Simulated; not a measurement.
# Structure of Ra

Ra (space group Im3̄m, No. 229), with a = 5.062 Å. The picture shows the structure after relaxing cell and atoms with PBEsol.

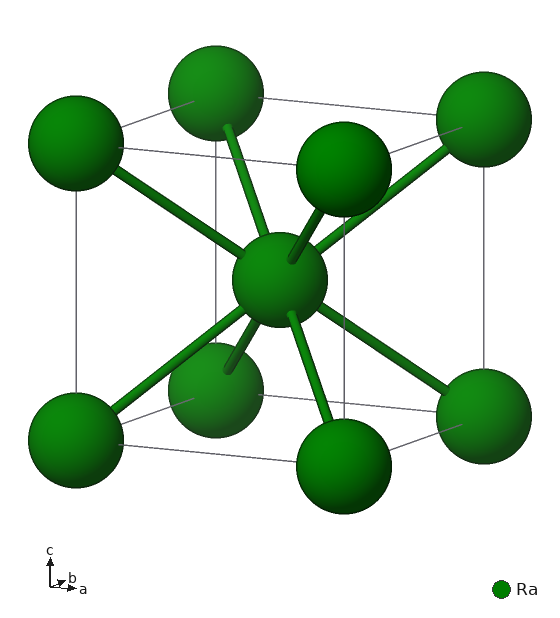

Thin lines mark the conventional cell.

Around each Ra lie eight Ra, at the corners of a regular cube, 4.38 Å away. Six more follow at 5.06 Å.

With 2 formula units in a cell of 129.7 Å³ the density is 5.79 g/cm³. The relaxed cell's volume is 5.0 % smaller than the measured one.

The run (cell relaxation, PBEsol, Ra, 1 atom, k-mesh 11×11×11, cutoff 420 eV) took 27 s on 2 threads of Arm Neoverse V2, overloaded host.
